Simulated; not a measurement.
## Moving the knobs of a GW run on InS (Pnnm)

A base run on InS (Pnnm), then changed inputs.

Calculated with an electronic-structure code; G0W0 on LDA, plane waves, PAW.

The database entry behind the starting cell differs from later determinations by our own check (old, unrefined inner coordinates), so it need not match the best structure at ambient conditions.

### 1. The starting structure

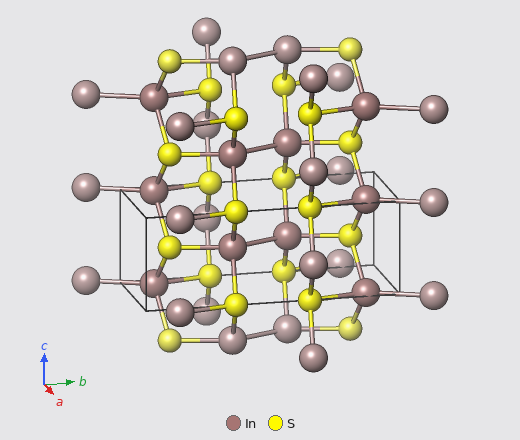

The cell as given, slightly off an axis (indium brown, sulfur yellow). 1×1×2 cells are drawn. Some periodic images of atoms are drawn too.

The cell and positions come from the Crystallography Open Database and are kept as given unless a step says otherwise. The default PAW set here is soft_2. Its files were made with PBE.

### 2. The base run: 4×2×4 mesh, 474 empty bands, screening to 108 eV

Now the one-shot GW correction: screening in the RPA, then the self-energy of the levels asked for.

input.yaml reads:

```yaml
crystal:
  lattice:
    - [4.443, 0.0, 0.0]
    - [0.0, 10.642, 0.0]
    - [0.0, 0.0, 3.94]
  atoms:
    - { symbol: In, position: [0.125, 0.121, 0.0] }
    - { symbol: In, position: [0.875, 0.879, 0.0] }
    - { symbol: In, position: [0.625, 0.379, 0.5] }
    - { symbol: In, position: [0.375, 0.621, 0.5] }
    - { symbol: S, position: [0.995, 0.355, 0.0] }
    - { symbol: S, position: [0.005, 0.645, 0.0] }
    - { symbol: S, position: [0.495, 0.145, 0.5] }
    - { symbol: S, position: [0.505, 0.855, 0.5] }
kpoints:
  mp_grid: { grid: [4, 2, 4] }
hamiltonian:
  xc: lda
scf:
  occupations: { method: fixed }
gw:
  n_empty_bands: 474
  ecut_chi: 108
  qp_bands: [v2, c2]
  qp_kpoints: band_edges
  screening: { model: contour_deformation }
```

The run is started by

```
> dft run input.yaml --threads 3 --pin off --max-ram 92160MiB --backend cuda --events-out ev --progress --plain --runs-dir out --devices 1 --max-vram 13GiB  # rebuilt from the run's record
```

Numbers of over 12 decimals in the logs are rounded to 6 here.

The program printed:

```text
GPUs: using 1 of 1 available (devices: 1).
Engine: dft, x86_64-unknown-linux-gnu
Pseudopotentials: kind: paw
Pseudopotential: In, paw, valence charge 13, recommended cutoff 420 eV (normal), In.paw
Pseudopotential: S, paw, valence charge 6, recommended cutoff 420 eV (normal), S.paw
Functional definition: SPW92
  exchange = slater_x
  correlation = pw_c
device memory: the entry about to start is reckoned to put 2.4 GiB on a device that reports 43.6 GiB free (of which the cap on the GPU budget leaves the run 13.0 GiB)
GPU FFT provider: cuFFT
GPU libraries: cuBLAS 13.8.2, cuFFT 12.4.0, cuSOLVER 12.3.4
Crystal: 8 atoms, lattice volume = 186.293 Å³
Basis set: ecut = 420 eV, 3645 PW (Γ)
Bands: 46, of which v1, the nominal top of the filled ones, is band 38 counted from 1 (37 counted from 0)
Symmetry: 8 space group operations
Space group: Pnnm (ITA 58), of the structure as read, at distance tolerance 5.7e-5 Å
k-points: 18 of 32
Non-local potential: In, projectors of the file, l = 0: 2, l = 1: 2, l = 2: 2, l = 3: 2
Non-local potential: S, projectors of the file, l = 0: 2, l = 1: 2, l = 2: 2
PAW form: soft (Blöchl's): semilocal exchange-correlation on the pseudo side does not see the compensation charge
PAW frozen core: In, regenerated for the run's functional, and the local potential with it (the file was generated under x = pbe(κ = 0.804, μ = 0.219515), c = pbe(β = 0.066725))
PAW frozen core: S, regenerated for the run's functional, and the local potential with it (the file was generated under x = pbe(κ = 0.804, μ = 0.219515), c = pbe(β = 0.066725))
PAW one-centre angular grid: In, 590 points (default); XC on 64 Gauss nodes
PAW one-centre angular grid: S, 110 points (default); XC on 64 Gauss nodes
Initial density: superposition of atomic densities (neutral atoms: chi_scale 0, normalization atom), corrected by the library's trained network
Initial wavefunctions: pseudopotential atomic-orbital guess
GPU buffer pool allocated for 58320 grid points (all kernels)
GPU transforms: local potential and band sums: pruned to the plane-wave sphere, on 30×72×27
Functional: x = slater, c = lda
SCF iter   1: F=—  HF=-25311.024511 eV  |F-HF|=—  |Δ(HF+E_count)|=         —  Δρ=9.36e-3  dr2=2.11e-1  ethr=1.77e-3  ⟨swp⟩=5.0  Hψ=2647  notcnv=0  defer=105
preconditioner: auto → Resta (q_TF=auto, 2.350 Å⁻¹)  ε∞=4.2  [insulator: Δε(μ)=0.980 eV  Ē_g=13.242 eV  n_scr=42 (ndim 8)  ℏωp=23.7 eV  f_vac=0.000  ε∞_Penn≈4.2]
SCF iter   2: F=—  HF=-25310.968185 eV  |F-HF|=—  |Δ(HF+E_count)|=   5.63e-2  Δρ=3.73e-3  dr2=2.60e-2  ethr=2.78e-4  ⟨swp⟩=2.9  Hψ=1211  notcnv=0  defer=108
SCF iter   3: F=—  HF=-25310.959909 eV  |F-HF|=—  |Δ(HF+E_count)|=   8.28e-3  Δρ=8.38e-4  dr2=1.20e-3  ethr=3.42e-5  ⟨swp⟩=3.0  Hψ=1493  notcnv=0  defer=108
[...]
k-point 0: bands = [... 34 lower, 5.6699, 6.1617, 6.2842, 6.5082, 8.6197, 9.7728, 10.5292, 10.8025, ... 4 higher]
  k-point 1: bands = [... 34 lower, 5.9933, 6.2324, 6.2937, 6.4848, 9.6354, 9.8627, 10.0691, 10.8244, ... 4 higher]
  k-point 2: bands = [... 34 lower, 6.3613, 6.3613, 6.5656, 6.5656, 9.3292, 9.3292, 10.1881, 10.1881, ... 4 higher]
  k-point 17: bands = [... 34 lower, 4.7072, 4.7072, 6.4602, 6.4602, 8.3556, 8.3556, 11.4081, 11.4081, ... 4 higher]
--- G₀W₀: contour deformation, 7 samples at zero and on the imaginary axis and 1 off it, 32 q-points, 474 empty bands' worth ---
  eigenvalues of the whole cell's RPA ε∞ on this k-mesh (on a slab, of 1 + 4πα/V) = 9.0722, 9.3618, 16.2015; static W/v taken at q = 0 is 0.091618
  band pass: the eigensolver left bands unlocked in 1 slot; of largest residual, k=3: 1 band unlocked, the lowest band 516 (counted from 1), max residual 6.76e-5 eV over all its bands; `*` marks the rows of those k-points, and any row can be off: every row's sums read bands of every k-point
  gw.qp_kpoints: band_edges: 11 of 18 stored k-points solved, in 1 pass; an edge of the gap read off the rows below is read off those points alone
    valence top: of the k-points left out ik 10 came nearest to being solved in a further pass, in band 38 (counted from 1, as in the quasiparticle table): it holds the edge there only if its correction is more favourable than any solved in that band by at least 0.678 eV; those differ by 0.134 eV
    conduction bottom: of the k-points left out ik 11 came nearest to being solved in a further pass, in band 39 (counted from 1, as in the quasiparticle table): it holds the edge there only if its correction is more favourable than any solved in that band by at least 0.400 eV; those differ by 0.244 eV
    ik  band        ε_KS         Σx   Σc(E_QP)       V_xc       Z   E_QP_lin       E_QP  E_QP is
     0    37      6.2842   -18.4005     2.2256   -15.8888  0.7289     5.9964     5.9981  root
     0    38      6.5082   -16.4076     1.2833   -14.9513  0.7391     6.3346     6.3352  root
     0    39      8.6197   -11.7141    -3.2075   -15.3532  0.7657     9.0535     9.0514  root
     0    40      9.7728   -11.8542    -3.7194   -16.0169  0.7380    10.2207    10.2160  root
     2    37      6.5656   -15.4050     1.0928   -14.0705  0.7576     6.3229     6.3239  root
     2    38      6.5656   -15.4050     1.0928   -14.0705  0.7576     6.3229     6.3239  root
     2    39      9.3292    -7.9745    -3.6862   -11.9677  0.7791     9.6378     9.6363  root
     2    40      9.3292    -7.9745    -3.6862   -11.9677  0.7791     9.6378     9.6363  root
     3    37      6.3596   -15.8353     1.4186   -14.1927  0.7402     6.1346     6.1356  root *
     3    38      6.3596   -15.8353     1.4186   -14.1927  0.7402     6.1346     6.1356  root *
     3    39      8.4094   -11.4895    -3.1137   -15.0043  0.7622     8.8123     8.8105  root *
     3    40      8.4094   -11.4895    -3.1137   -15.0043  0.7622     8.8123     8.8105  root *
[...]
17    37      6.4602   -16.7579     1.7052   -14.7693  0.7392     6.1751     6.1768  root
    17    38      6.4602   -16.7579     1.7052   -14.7693  0.7392     6.1751     6.1768  root
    17    39      8.3556   -10.4673    -3.5395   -14.4998  0.7706     8.8518     8.8487  root
    17    40      8.3556   -10.4673    -3.5395   -14.4998  0.7706     8.8518     8.8487  root
[key lines of the parts left out:]
SCF converged after 7 iterations
Free energy (F): -25310.959558 eV
Fermi energy:    7.329736 eV
```

Wall time 28 s (1 × NVIDIA H100 80GB HBM3 (shared by 6 runs) with 3 threads of AMD EPYC 7R13 (Zen 3), shared host); peak memory 2.3 GiB.

The column dr2 measures how far the density is from self-consistency, as an energy; F and HF (Harris–Foulkes) agree once it is small.

This step gave:

- bands summed: 512
- RPA ε∞ on this mesh (eigenvalues): 9.072, 9.362, 16.20
- plane waves in the screening matrix: 475
- q-points in the mesh: 32
- G0W0 gap on the mesh: 1.680 eV
- k of the valence top: -0.5, -0.5, 0
- k of the conduction bottom: 0, -0.5, 0
- starting gap on the mesh: 1.026 eV
- Z at the valence top: 0.7504
- Z at the conduction bottom: 0.7622
- least direct G0W0 gap on the computed points: 2.474 eV

The gap on the mesh goes from 1.03 eV to 1.68 eV, a correction of +0.65 eV, though a band edge has moved to another state.

### 3. Variant: all filled levels at the zone centre

input.yaml: that of step 2 with these lines changed.

```diff
@@ -21,6 +21,6 @@
 gw:
-  n_empty_bands: 474
-  ecut_chi: 108
-  qp_bands: [v2, c2]
-  qp_kpoints: band_edges
+  n_empty_bands: 423
+  ecut_chi: 100
+  qp_bands: [lowest, c2]
+  qp_kpoints: [[0, 0, 0]]
   screening: { model: contour_deformation }
```

The program printed:

```text
GPUs: using 1 of 1 available (devices: 1).
[...]
GPU FFT provider: cuFFT
GPU libraries: cuBLAS 13.8.2, cuFFT 12.4.0, cuSOLVER 12.3.4
Crystal: 8 atoms, lattice volume = 186.293 Å³
Basis set: ecut = 420 eV, 3645 PW (Γ)
Bands: 46, of which v1, the nominal top of the filled ones, is band 38 counted from 1 (37 counted from 0)
[... 1 set-up line as in the run before ...]
[...]
k-points: 18 of 32
[...]
GPU buffer pool allocated for 58320 grid points (all kernels)
[...]
SCF iter   1: F=—  HF=-25311.024511 eV  |F-HF|=—  |Δ(HF+E_count)|=         —  Δρ=9.36e-3  dr2=2.11e-1  ethr=1.77e-3  ⟨swp⟩=5.0  Hψ=2647  notcnv=0  defer=105
[...]
SCF iter   7: F=-25310.959558 eV  HF=-25310.959558 eV  |F-HF|=3.86e-9  |Δ(HF+E_count)|=   3.99e-8  Δρ=2.13e-6  dr2=8.96e-9  ethr=1.32e-10  ⟨swp⟩=9.7  Hψ=2969  notcnv=0
SCF 1 converged in 7 iterations: F = -25310.959558 eV  dr2 = 8.96e-9
[...]
NSCF: frozen V_eff on 18 k-points
[...]
G₀W₀ screening: q 1/18
[... further progress lines ...]
SCF converged after 7 iterations
Free energy (F): -25310.959558 eV
[...]
Internal energy: -25310.959558 eV  (E = F + TS)
E sigma→0 (E₀):  -25310.959558 eV
Fermi energy:    7.329736 eV
[...]
--- Band table (eV; the first three rows and the last of 18) ---
  k-point 0: bands = [... 34 lower, 5.6699, 6.1617, 6.2842, 6.5082, 8.6197, 9.7728, 10.5292, 10.8025, ... 4 higher]
  k-point 1: bands = [... 34 lower, 5.9933, 6.2324, 6.2937, 6.4848, 9.6354, 9.8627, 10.0691, 10.8244, ... 4 higher]
[...]
0     4     -6.6913   -41.1339     6.9660   -32.5874  0.6929    -8.4258    -8.2718  root ?
     0     5     -6.6669   -41.5590     6.9617   -32.9683  0.6980    -8.4435    -8.2959  root ?
     0     6     -6.6592   -41.5637     6.9532   -32.9863  0.6979    -8.4346    -8.2834  root ?
     0     7     -6.6443   -41.6720     6.9528   -33.0788  0.6989    -8.4296    -8.2848  root ?
     0     8     -6.6146   -41.7425     6.9378   -33.1511  0.6999    -8.4149    -8.2681  root ?
     0     9     -6.6035   -41.5527     6.8999   -33.0215  0.6978    -8.4053    -8.2348  root ?
     0    10     -6.5985   -41.5831     6.9005   -33.0475  0.6983    -8.4000    -8.2336  root ?
[...]
0    19     -6.3657   -41.7538     6.8521   -33.2578  0.7057    -8.1561    -8.0095  root ?
     0    20     -6.3006   -41.7575     6.8605   -33.2593  0.7052    -8.0727    -7.9382  root ?
     0    21     -5.9264   -23.7712     7.8956   -15.9059  0.5691    -5.8960    -5.8961  root ?
     0    22     -5.4270   -23.8816     7.6619   -16.2103  0.5830    -5.4365    -5.4365  root ?
     0    23     -4.4299   -26.9301     7.2182   -19.4154  0.6310    -4.7305    -4.7265  root
     0    24     -3.6425   -27.5552     6.9673   -20.2943  0.6502    -3.9397    -3.9360  root
     0    25      1.6722   -18.0369     3.4550   -14.3826  0.7004     1.4730     1.4729  root
     0    26      2.7754   -16.6053     3.5000   -12.8646  0.6615     2.5330     2.5347  root
     0    27      2.9500   -17.8916     2.9668   -14.7429  0.7061     2.7672     2.7681  root
     0    28      3.6248   -17.0456     2.2268   -14.6670  0.7338     3.4726     3.4730  root
[...]
0    37      6.2842   -18.4005     2.2625   -15.8888  0.7293     6.0337     6.0351  root
     0    38      6.5082   -16.4076     1.3161   -14.9513  0.7395     6.3676     6.3680  root
     0    39      8.6197   -11.7141    -3.1728   -15.3532  0.7661     9.0886     9.0861  root
     0    40      9.7728   -11.8542    -3.6820   -16.0169  0.7384    10.2591    10.2534  root
```

Elapsed: 30 s, on 1 × NVIDIA H100 80GB HBM3 (shared by 6 runs) with 3 threads; peak memory 1.8 GiB; 62 s of CPU time.

Absolute levels on the run's own zero. QP, by row:

```tsv
k index	band	KS (eV)	Sigma_x (eV)	Sigma_c (eV)	Vxc (eV)	Z	QP linearised (eV)	QP (eV)	source	doubts
0	1	-7.084	-38.78	7.333	-30.15	0.6637	-8.46	-8.38	root	
0	2	-7.008	-38.88	7.31	-30.25	0.6661	-8.403	-8.325	root	
0	3	-6.854	-41.21	7.025	-32.61	0.6925	-8.585	-8.433	root	energies_apart
0	4	-6.691	-41.13	6.966	-32.59	0.6929	-8.426	-8.272	root	energies_apart
0	5	-6.667	-41.56	6.962	-32.97	0.698	-8.444	-8.296	root	energies_apart
0	6	-6.659	-41.56	6.953	-32.99	0.6979	-8.435	-8.283	root	energies_apart
0	7	-6.644	-41.67	6.953	-33.08	0.6989	-8.43	-8.285	root	energies_apart
0	8	-6.615	-41.74	6.938	-33.15	0.6999	-8.415	-8.268	root	energies_apart
0	9	-6.604	-41.55	6.9	-33.02	0.6978	-8.405	-8.235	root	energies_apart
0	10	-6.598	-41.58	6.901	-33.05	0.6983	-8.4	-8.234	root	energies_apart
0	11	-6.584	-41.86	6.929	-33.27	0.6999	-8.389	-8.244	root	energies_apart
0	12	-6.574	-41.56	6.905	-33.02	0.6977	-8.365	-8.205	root	energies_apart
0	13	-6.556	-41.43	6.907	-32.92	0.6966	-8.32	-8.166	root	energies_apart
0	14	-6.546	-41.83	6.9	-33.29	0.7007	-8.355	-8.19	root	energies_apart
0	15	-6.545	-41.89	6.896	-33.33	0.7011	-8.362	-8.204	root	energies_apart
0	16	-6.436	-41.52	6.91	-33	0.699	-8.176	-8.047	root	energies_apart
0	17	-6.424	-41.98	6.849	-33.48	0.7036	-8.236	-8.079	root	energies_apart
0	18	-6.372	-42.2	6.843	-33.69	0.7045	-8.194	-8.037	root	energies_apart
0	19	-6.366	-41.75	6.852	-33.26	0.7057	-8.156	-8.009	root	energies_apart
0	20	-6.301	-41.76	6.861	-33.26	0.7052	-8.073	-7.938	root	energies_apart
0	21	-5.926	-23.77	7.896	-15.91	0.5691	-5.896	-5.896	root	z_under_floor
0	22	-5.427	-23.88	7.662	-16.21	0.583	-5.436	-5.436	root	z_under_floor
0	23	-4.43	-26.93	7.218	-19.42	0.631	-4.731	-4.726	root	
0	24	-3.643	-27.56	6.967	-20.29	0.6502	-3.94	-3.936	root	
0	25	1.672	-18.04	3.455	-14.38	0.7004	1.473	1.473	root	
0	26	2.775	-16.61	3.5	-12.86	0.6615	2.533	2.535	root	
0	27	2.95	-17.89	2.967	-14.74	0.7061	2.767	2.768	root	
0	28	3.625	-17.05	2.227	-14.67	0.7338	3.473	3.473	root	
0	29	4.517	-17.02	2.904	-13.84	0.6883	4.239	4.24	root	
0	30	4.598	-17.53	2.832	-14.4	0.6952	4.306	4.309	root	
0	31	4.623	-17.31	2.19	-14.95	0.7001	4.447	4.448	root	
0	32	5.082	-17.69	2.565	-14.88	0.7041	4.837	4.839	root	
0	33	5.114	-16.15	2.337	-13.58	0.6998	4.883	4.885	root	
0	34	5.123	-17.93	2.647	-14.99	0.7102	4.829	4.832	root	
0	35	5.67	-17.96	2.455	-15.22	0.7199	5.39	5.392	root	
0	36	6.162	-17.62	2.235	-15.12	0.7233	5.899	5.9	root	
0	37	6.284	-18.4	2.263	-15.89	0.7293	6.034	6.035	root	
0	38	6.508	-16.41	1.316	-14.95	0.7395	6.368	6.368	root	
0	39	8.62	-11.71	-3.173	-15.35	0.7661	9.089	9.086	root	
0	40	9.773	-11.85	-3.682	-16.02	0.7384	10.26	10.25	root
```

Against the base:

```tsv
setting	base	variant
empty bands	474	423
screening cutoff (eV)	108	100
levels asked	v2 to c2	lowest to c2
points asked	band edges	[[0, 0, 0]]
```

### 4. Variant: coarser q mesh

input.yaml: that of step 3 with these lines changed.

```diff
@@ -23,4 +23,5 @@
   ecut_chi: 100
-  qp_bands: [lowest, c2]
-  qp_kpoints: [[0, 0, 0]]
+  qp_bands: [v2, c2]
+  qp_kpoints: band_edges
   screening: { model: contour_deformation }
+  q_mesh: [2, 1, 2]
```

The program printed:

```text
GPUs: using 1 of 1 available (devices: 1).
[...]
GPU FFT provider: cuFFT
GPU libraries: cuBLAS 13.8.2, cuFFT 12.4.0, cuSOLVER 12.3.4
Crystal: 8 atoms, lattice volume = 186.293 Å³
Basis set: ecut = 420 eV, 3645 PW (Γ)
Bands: 46, of which v1, the nominal top of the filled ones, is band 38 counted from 1 (37 counted from 0)
[... 1 set-up line as in the run before ...]
[...]
k-points: 18 of 32
[...]
GPU buffer pool allocated for 58320 grid points (all kernels)
[...]
SCF iter   1: F=—  HF=-25311.024511 eV  |F-HF|=—  |Δ(HF+E_count)|=         —  Δρ=9.36e-3  dr2=2.11e-1  ethr=1.77e-3  ⟨swp⟩=5.0  Hψ=2647  notcnv=0  defer=105
[...]
SCF iter   7: F=-25310.959558 eV  HF=-25310.959558 eV  |F-HF|=3.86e-9  |Δ(HF+E_count)|=   3.99e-8  Δρ=2.13e-6  dr2=8.96e-9  ethr=1.32e-10  ⟨swp⟩=9.7  Hψ=2969  notcnv=0
SCF 1 converged in 7 iterations: F = -25310.959558 eV  dr2 = 8.96e-9
[...]
G₀W₀ screening: q 1/4
[... further progress lines ...]
SCF converged after 7 iterations
Free energy (F): -25310.959558 eV
[...]
Internal energy: -25310.959558 eV  (E = F + TS)
E sigma→0 (E₀):  -25310.959558 eV
Fermi energy:    7.329736 eV
[...]
--- Band table (eV; the first three rows and the last of 18) ---
  k-point 0: bands = [... 34 lower, 5.6699, 6.1617, 6.2842, 6.5082, 8.6197, 9.7728, 10.5292, 10.8025, ... 4 higher]
  k-point 1: bands = [... 34 lower, 5.9933, 6.2324, 6.2937, 6.4848, 9.6354, 9.8627, 10.0691, 10.8244, ... 4 higher]
  k-point 2: bands = [... 34 lower, 6.3613, 6.3613, 6.5656, 6.5656, 9.3292, 9.3292, 10.1881, 10.1881, ... 4 higher]
  k-point 17: bands = [... 34 lower, 4.7072, 4.7072, 6.4602, 6.4602, 8.3556, 8.3556, 11.4081, 11.4081, ... 4 higher]
[...]
0    37      6.2842   -19.0131     2.8106   -15.8888  0.7186     5.9679     5.9705  root
     0    38      6.5082   -16.7122     1.6276   -14.9513  0.7342     6.3745     6.3749  root
     0    39      8.6197   -11.1083    -3.7726   -15.3532  0.7541     9.0959     9.0921  root
     0    40      9.7728   -11.6907    -3.8310   -16.0169  0.7396    10.2738    10.2680  root
     2    37      6.5656   -15.8393     1.5406   -14.0705  0.7478     6.3364     6.3375  root
     2    38      6.5656   -15.8393     1.5406   -14.0705  0.7478     6.3364     6.3375  root
     2    39      9.3292    -7.6224    -4.0402   -11.9677  0.7660     9.6362     9.6343  root
     2    40      9.3292    -7.6224    -4.0402   -11.9677  0.7660     9.6362     9.6343  root
[...]
17    37      6.4602   -17.1997     2.1630   -14.7693  0.7309     6.1910     6.1927  root
    17    38      6.4602   -17.1997     2.1630   -14.7693  0.7309     6.1910     6.1927  root
    17    39      8.3556   -10.0074    -3.9772   -14.4998  0.7576     8.8758     8.8708  root
    17    40      8.3556   -10.0074    -3.9772   -14.4998  0.7576     8.8758     8.8708  root
```

Elapsed: 17 s, on 1 × NVIDIA H100 80GB HBM3 (shared by 6 runs) with 3 threads; peak memory 1.8 GiB; 27 s of CPU time.

Against the base:

```tsv
setting	base	variant
empty bands	474	423
screening cutoff (eV)	108	100
q mesh	-	[2, 1, 2]
```

```tsv
quantity	variant	base
starting gap on the mesh	1.026	1.026
G0W0 gap on the mesh	1.718	1.680
least direct G0W0 gap on the computed points	2.495	2.474
Z at the valence top	0.741	0.750
Z at the conduction bottom	0.758	0.762
```

### 5. Results

* base: 1.68 eV, 28 s
* all filled levels at the zone centre: direct gap at the listed points 2.72 eV, 30 s
* coarser q mesh: 1.72 eV, 17 s

**Reading.** All filled levels at the zone centre: only the listed points were computed; the least direct gap there is 2.72 eV, with empty bands, screening cutoff, levels asked and points asked changed against the base. Coarser q mesh: the gap moves by +0.04 eV; such settings are too crude to quote. The variant differs from the base in empty bands, screening cutoff and q mesh together, so the change can't be laid to one of them. All runs here use a coarse mesh and modest cutoffs; they test settings and are not final values. The 4×2×4 mesh is coarse for this cell (its supercell is 16 Å along the shortest edge). The RPA ε∞ on it, from the LDA start, is 9.07, 9.36 and 16.20; such meshes misread the long-range screening, most where the gap is narrow. The many-body steps are scalar-relativistic: spin-orbit coupling is not in them.

[Paths, hosts, dates, memory and timing lines, banners, echoed tables and standing remarks are left out of the program output.]

[Logs are printed without paths, hosts, clocks, repeated set-up lines and the standing remarks that a program may print on its own settings, such as how far it seeks lower states.]

[Runs of the session that timed out or met a known fault of the program may be left out.]

[Cells called generated may have been cut or substituted from an entry of the Crystallography Open Database or the Materials Project.]

[Hosts, paths, dates, database ids (printed as entryN), source tags and the programs' standing remarks are cut or masked in the printed files.]
